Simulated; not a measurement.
# MgSe: an energy map of one atom

The task, for MgSe: map the energy of atom 2 (Se) over a plane.

Program: an electronic-structure code. Level of theory: DFT LDA, scalar-relativistic, plane waves, PAW. These are calculated values, not measurements.

## (1) Starting point

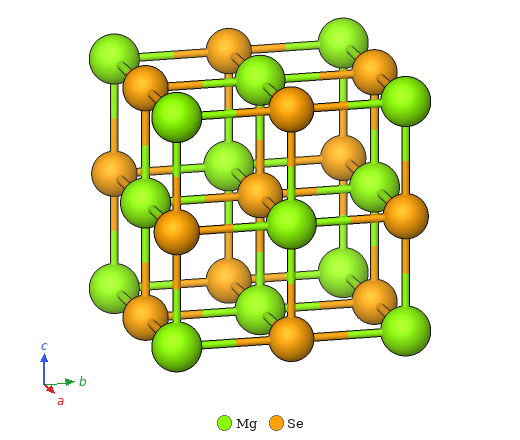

The starting structure, seen slightly off an axis (magnesium green, selenium orange). Atoms on the faces are drawn again on the opposite ones. The cell drawn here is the conventional one, which holds 4 of the cells typed in the input.

Structure file:

```xyz
2
Lattice="0.0000 2.7255 2.7255 2.7255 0.0000 2.7255 2.7255 2.7255 0.0000" Properties=species:S:1:pos:R:3 pbc="T T T"
Mg    0.0000    0.0000    0.0000
Se    2.7255    2.7255    2.7255
```

The cell is taken as given, not relaxed at this level.

## (2) Zero of energy

Reference values: F = -7287.4384 eV; pressure -2.13 GPa; largest force 0.000 eV/Å; gap on the mesh 1.66 eV. It was computed beforehand with the settings of the runs below.

## (3) Setting up an energy map of one atom

Atom 2 (Se) is moved by p along (1.000, 0.000, 0.000) and q along (0.000, 1.000, 0.000) (Å), all else fixed; its images in the other cells move with it. Points alike by symmetry are run once.

## (4) p = -0.300, q = -0.300

File input.yaml:

```yaml
crystal:
  lattice:
    - [0.0, 2.7255, 2.7255]
    - [2.7255, 0.0, 2.7255]
    - [2.7255, 2.7255, 0.0]
  atoms:
    - { symbol: Mg, position: [0.0, 0.0, 0.0] }
    - { symbol: Se, position: [0.5, 0.5, 0.3899284535] }
basis:
  ecutwfc: 420
kpoints:
  mp_grid: { grid: [8, 8, 8] }
hamiltonian:
  xc: lda
scf:
  occupations: { method: gaussian, width: 0.05 }
output:
  forces: true
  stress: true
  eigenvalues: true
```

Log, cut to the lines that bear on the results:

```text
[...]
Pseudopotentials: kind: paw
Pseudopotential: Mg, paw, valence charge 10, recommended cutoff 420 eV (normal), Mg.paw
Pseudopotential: Se, paw, valence charge 16, recommended cutoff 420 eV (normal), Se.paw
Functional definition: SPW92
[...]
Crystal: 2 atoms, lattice volume = 40.492 Å³
Basis set: ecut = 420 eV, 749 PW (Γ)
Bands: 17, of which v1, the nominal top of the filled ones, is band 13 counted from 1 (12 counted from 0)
Symmetry: 4 space group operations
Space group: Imm2 (ITA 44), of the structure as read, at distance tolerance 3.4e-5 Å
k-points: 95 of 512 (time reversal used)
[...]
SCF iter   1: F=—  HF=-7287.222222 eV  |F-HF|=—  |Δ(HF+E_count)|=         —  Δρ=5.97e-3  dr2=5.14e-3  ethr=1.77e-3  ⟨swp⟩=5.9  Hψ=7989  notcnv=0
[...]
SCF iter   6: F=-7287.217214 eV  HF=-7287.217214 eV  |F-HF|=2.85e-9  |Δ(HF+E_count)|=   4.05e-8  Δρ=4.10e-6  dr2=6.43e-9  ethr=3.85e-10  ⟨swp⟩=4.7  Hψ=5987  notcnv=0
[...]
SCF converged after 6 iterations
Free energy (F): -7287.217214 eV
[...]
E sigma→0 (E₀):  -7287.217214 eV
Fermi energy:    8.367628 eV
[...]
--- Forces (eV/Å), atoms counted from 1 ---
  atom   1  Mg    -0.82394377    -0.82394377     0.00000000
  atom   2  Se     0.82395586     0.82395586     0.00000000
[...]
--- Stress (GPa, compression-positive) ---
        5.100240      -1.436744      -0.000000
       -1.436744       5.100240       0.000000
       -0.000000       0.000000      -3.096533
  P = ⅓ Tr σ = 2.3680 GPa (23.680 kbar)
--- Band table (eV; the first three rows and the last of 95) ---
  k-point 0: bands = ["-67.0011", "-38.8809", "-38.8791", "-38.8745", "-38.8694", "-38.8689", "-34.4393", "-34.4239", "-34.4170", "-5.5512", "7.2122", "7.4892", "7.4975", "9.8641", "14.7660", "14.8310", "14.9214"]
[...]
```

Wall time 3.2 s (1 thread of an x86-64 CPU, shared host); peak memory 0.42 GiB.

## (5) Point p = -0.300, q = -0.150

Changes to input.yaml since step 4:

```diff
@@ -7,3 +7,3 @@
     - { symbol: Mg, position: [0.0, 0.0, 0.0] }
-    - { symbol: Se, position: [0.5, 0.5, 0.3899284535] }
+    - { symbol: Se, position: [0.5275178866, 0.4724821134, 0.4174463401] }
 basis:
```

Log, cut to the lines that bear on the results:

```text
[...]
SCF converged after 6 iterations
Free energy (F): -7287.294424 eV
[...]
E sigma→0 (E₀):  -7287.294424 eV
Fermi energy:    8.354194 eV
[...]
--- Forces (eV/Å), atoms counted from 1 ---
  atom   1  Mg    -0.97906575    -0.27521245     0.00000000
  atom   2  Se     0.97907769     0.27521896     0.00000000
[...]
--- Stress (GPa, compression-positive) ---
        5.908818      -0.605445       0.000000
       -0.605445      -0.776647       0.000000
        0.000000       0.000000      -2.765817
  P = ⅓ Tr σ = 0.7888 GPa (7.888 kbar)
--- Band table (eV; the first three rows and the last of 150) ---
  k-point 0: bands = ["-67.0375", "-38.8813", "-38.8807", "-38.8751", "-38.8724", "-38.8723", "-34.4702", "-34.4610", "-34.4575", "-5.5285", "7.3205", "7.4960", "7.4991", "9.8700", "14.7937", "14.8171", "14.9502"]
[...]
```

It took 5.2 s on 1 thread of an x86-64 CPU, shared host; peak memory 0.46 GiB.

## (6) At p = -0.300, q = 0.000

Changes to input.yaml since step 5:

```diff
@@ -7,3 +7,3 @@
     - { symbol: Mg, position: [0.0, 0.0, 0.0] }
-    - { symbol: Se, position: [0.5275178866, 0.4724821134, 0.4174463401] }
+    - { symbol: Se, position: [0.5550357733, 0.4449642267, 0.4449642267] }
 basis:
```

Log, cut to the lines that bear on the results:

```text
[...]
SCF converged after 6 iterations
Free energy (F): -7287.313394 eV
[...]
E sigma→0 (E₀):  -7287.313394 eV
Fermi energy:    8.349030 eV
[...]
--- Forces (eV/Å), atoms counted from 1 ---
  atom   1  Mg    -1.02832109    -0.00000000     0.00000000
  atom   2  Se     1.02833636    -0.00000000     0.00000000
[...]
--- Stress (GPa, compression-positive) ---
        6.198443       0.000000      -0.000000
        0.000000      -2.647555       0.000000
       -0.000000       0.000000      -2.647555
  P = ⅓ Tr σ = 0.3011 GPa (3.011 kbar)
--- Band table (eV; the first three rows and the last of 59) ---
  k-point 0: bands = ["-67.0518", "-38.8817", "-38.8815", "-38.8754", "-38.8739", "-38.8739", "-34.4807", "-34.4754", "-34.4754", "-5.5212", "7.3581", "7.4988", "7.4988", "9.8711", "14.8027", "14.8027", "14.9702"]
[...]
```

Run time: 2.4 s. Hardware: 1 thread of an x86-64 CPU, shared host; peak memory 0.4 GiB.

## (7) p = -0.150, q = -0.150

Changes to input.yaml since step 6:

```diff
@@ -7,3 +7,3 @@
     - { symbol: Mg, position: [0.0, 0.0, 0.0] }
-    - { symbol: Se, position: [0.5550357733, 0.4449642267, 0.4449642267] }
+    - { symbol: Se, position: [0.5, 0.5, 0.4449642267] }
 basis:
```

Log, cut to the lines that bear on the results:

```text
[...]
Pseudopotentials: kind: paw
Pseudopotential: Mg, paw, valence charge 10, recommended cutoff 420 eV (normal), Mg.paw
Pseudopotential: Se, paw, valence charge 16, recommended cutoff 420 eV (normal), Se.paw
Functional definition: SPW92
[...]
Crystal: 2 atoms, lattice volume = 40.492 Å³
Basis set: ecut = 420 eV, 749 PW (Γ)
Bands: 17, of which v1, the nominal top of the filled ones, is band 13 counted from 1 (12 counted from 0)
Symmetry: 4 space group operations
Space group: Imm2 (ITA 44), of the structure as read, at distance tolerance 3.4e-5 Å
k-points: 95 of 512 (time reversal used)
[...]
SCF iter   1: F=—  HF=-7287.393318 eV  |F-HF|=—  |Δ(HF+E_count)|=         —  Δρ=5.94e-3  dr2=5.23e-3  ethr=1.77e-3  ⟨swp⟩=5.8  Hψ=7926  notcnv=0
[...]
SCF iter   6: F=-7287.388344 eV  HF=-7287.388344 eV  |F-HF|=2.42e-9  |Δ(HF+E_count)|=   4.32e-8  Δρ=4.15e-6  dr2=6.57e-9  ethr=3.85e-10  ⟨swp⟩=4.5  Hψ=5688  notcnv=0
[...]
SCF converged after 6 iterations
Free energy (F): -7287.388344 eV
[...]
E sigma→0 (E₀):  -7287.388344 eV
Fermi energy:    8.344967 eV
[...]
--- Forces (eV/Å), atoms counted from 1 ---
  atom   1  Mg    -0.34632703    -0.34632703     0.00000000
  atom   2  Se     0.34633008     0.34633008     0.00000000
[...]
--- Stress (GPa, compression-positive) ---
       -0.295339      -0.235505      -0.000000
       -0.235505      -0.295339       0.000000
       -0.000000       0.000000      -2.395972
  P = ⅓ Tr σ = -0.9956 GPa (-9.956 kbar)
--- Band table (eV; the first three rows and the last of 95) ---
  k-point 0: bands = ["-67.0756", "-38.8835", "-38.8831", "-38.8773", "-38.8760", "-38.8760", "-34.5044", "-34.5003", "-34.4979", "-5.5045", "7.4296", "7.5025", "7.5043", "9.8792", "14.8482", "14.8748", "14.8989"]
[...]
```

Wall time 4 s (1 thread of an x86-64 CPU, shared host); peak memory 0.42 GiB.

## (8) p = -0.150, q = 0.000

Changes to input.yaml since step 7:

```diff
@@ -7,3 +7,3 @@
     - { symbol: Mg, position: [0.0, 0.0, 0.0] }
-    - { symbol: Se, position: [0.5, 0.5, 0.4449642267] }
+    - { symbol: Se, position: [0.5275178866, 0.4724821134, 0.4724821134] }
 basis:
```

Log, cut to the lines that bear on the results:

```text
[...]
Pseudopotentials: kind: paw
Pseudopotential: Mg, paw, valence charge 10, recommended cutoff 420 eV (normal), Mg.paw
Pseudopotential: Se, paw, valence charge 16, recommended cutoff 420 eV (normal), Se.paw
Functional definition: SPW92
[...]
Crystal: 2 atoms, lattice volume = 40.492 Å³
Basis set: ecut = 420 eV, 749 PW (Γ)
Bands: 17, of which v1, the nominal top of the filled ones, is band 13 counted from 1 (12 counted from 0)
Symmetry: 8 space group operations
Space group: I4mm (ITA 107), of the structure as read, at distance tolerance 3.4e-5 Å
k-points: 59 of 512 (time reversal used)
[...]
SCF iter   1: F=—  HF=-7287.417517 eV  |F-HF|=—  |Δ(HF+E_count)|=         —  Δρ=5.92e-3  dr2=5.25e-3  ethr=1.77e-3  ⟨swp⟩=5.8  Hψ=4897  notcnv=0
[...]
SCF iter   6: F=-7287.412574 eV  HF=-7287.412574 eV  |F-HF|=4.65e-9  |Δ(HF+E_count)|=   6.27e-8  Δρ=4.27e-6  dr2=8.60e-9  ethr=3.85e-10  ⟨swp⟩=4.9  Hψ=3922  notcnv=0
[...]
SCF converged after 6 iterations
Free energy (F): -7287.412574 eV
[...]
E sigma→0 (E₀):  -7287.412574 eV
Fermi energy:    8.340988 eV
[...]
--- Forces (eV/Å), atoms counted from 1 ---
  atom   1  Mg    -0.36850351    -0.00000000     0.00000000
  atom   2  Se     0.36850092    -0.00000000     0.00000000
[...]
--- Stress (GPa, compression-positive) ---
       -0.123366       0.000000       0.000000
        0.000000      -2.264056       0.000000
        0.000000       0.000000      -2.264056
  P = ⅓ Tr σ = -1.5505 GPa (-15.505 kbar)
--- Band table (eV; the first three rows and the last of 59) ---
  k-point 0: bands = ["-67.0907", "-38.8845", "-38.8843", "-38.8781", "-38.8776", "-38.8776", "-34.5164", "-34.5156", "-34.5156", "-5.4968", "7.4674", "7.5052", "7.5052", "9.8814", "14.8669", "14.8669", "14.9095"]
[...]
```

Run time: 2.8 s. Hardware: 1 thread of an x86-64 CPU, shared host; peak memory 0.4 GiB.

## (9) Results of the scan

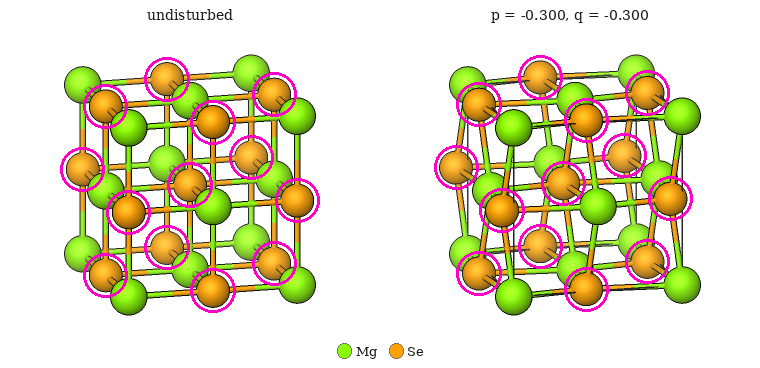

The undisturbed cell and the costliest point of the scan, at one scale, with neighbouring cells. Atom 2 and its images are ringed.

Energy above the undisturbed cell in eV/cell; points alike by symmetry are filled in, and a dash was not computed:

```
 p \ q  -0.300  -0.150  0.000  0.150  0.300
-0.300   0.221   0.144  0.125  0.144  0.221
-0.150   0.144   0.050  0.026  0.050  0.144
 0.000   0.125   0.026  0.000  0.026  0.125
 0.150   0.144   0.050  0.026  0.050  0.144
 0.300   0.221   0.144  0.125  0.144  0.221
```

Pressure in GPa:

| p \ q | -0.300 | -0.150 | 0.000 | 0.150 | 0.300 |
| --- | --- | --- | --- | --- | --- |
| -0.300 | 2.4 | 0.8 | 0.3 | 0.8 | 2.4 |
| -0.150 | 0.8 | -1.0 | -1.6 | -1.0 | 0.8 |
| 0.000 | 0.3 | -1.6 | -2.1 | -1.6 | 0.3 |
| 0.150 | 0.8 | -1.0 | -1.6 | -1.0 | 0.8 |
| 0.300 | 2.4 | 0.8 | 0.3 | 0.8 | 2.4 |

Gap on the mesh in eV:

```csv
p \ q,-0.300,-0.150,0.000,0.150,0.300
-0.300,1.74,1.71,1.70,1.71,1.74
-0.150,1.71,1.68,1.67,1.68,1.71
0.000,1.70,1.67,1.66,1.67,1.70
0.150,1.71,1.68,1.67,1.68,1.71
0.300,1.74,1.71,1.70,1.71,1.74
```

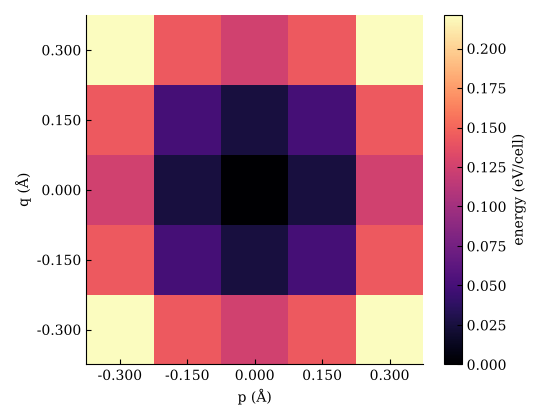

The energy map; blank cells were not computed.

## (10) What came out

| quantity | value |
| --- | --- |
| highest point | 0.221 eV/cell at (p, q) = (-0.300, -0.300) |
| lowest point away from the origin | 0.026 eV/cell at (-0.150, 0.000) |

In words: No computed point lies below the origin. Read as harmonic, the points at ±0.150 Å give force constants of 2.30 eV/Å² along p and 2.30 eV/Å² along q, so the site is nearly isotropic in this plane. The gap on the mesh runs from 1.66 to 1.74 eV over the map.
